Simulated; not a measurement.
# Band structure of GaN under strain

GaN in the hexagonal space group P6₃mc; a = 3.180 Å and c = 5.166 Å. An LDA calculation by the program (a plane-wave cutoff of 420 eV and 9 × 9 × 4 k-points). Changes of the cell edges count from the unstrained cell. Each panel has its zero at its own valence-band top.

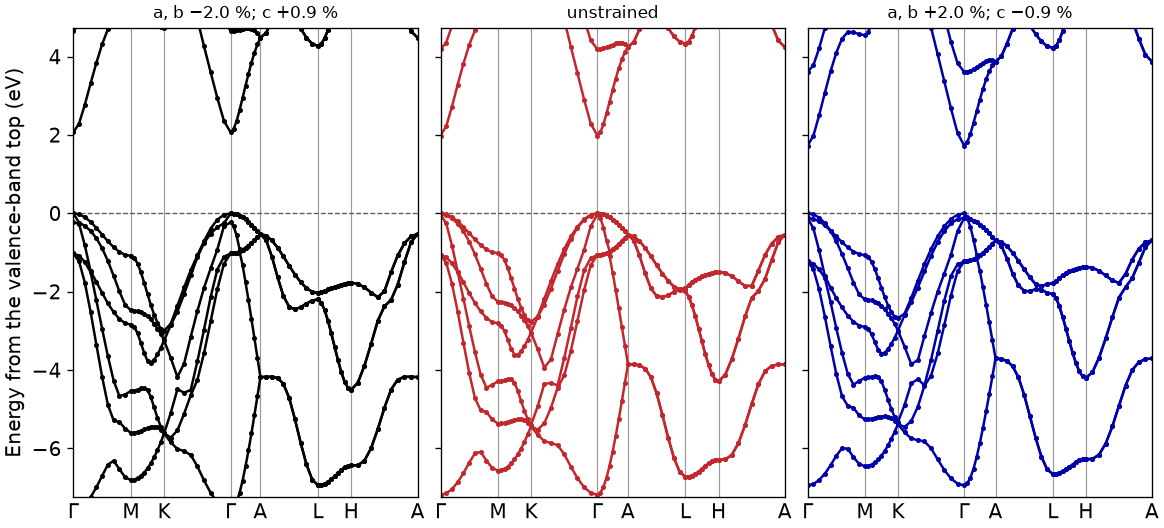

| cell | gap on the path (eV) | smallest vertical gap (eV) | valence top | conduction bottom |
| --- | --- | --- | --- | --- |
| a, b −2.0 %; c +0.9 % | 2.07 | 2.07 | Γ | Γ |
| unstrained | 1.99 | 1.99 | Γ | Γ |
| a, b +2.0 %; c −0.9 % | 1.73 | 1.73 | Γ | Γ |

The gap on this path is largest at a, b −2.0 %; c +0.9 %, 2.07 eV, and smallest at a, b +2.0 %; c −0.9 %, 1.73 eV. LDA as a rule gives too small a gap, so the measured one is probably larger.

Wall times of the underlying runs (SCF and bands, LDA, GaN, 4 atoms, k-mesh 9×9×4, cutoff 420 eV): 3 runs, 1.9 to 2.7 s each, on 1 × NVIDIA GB200 (shared by up to 2 runs) with 16 threads of Arm Neoverse V2, shared host.
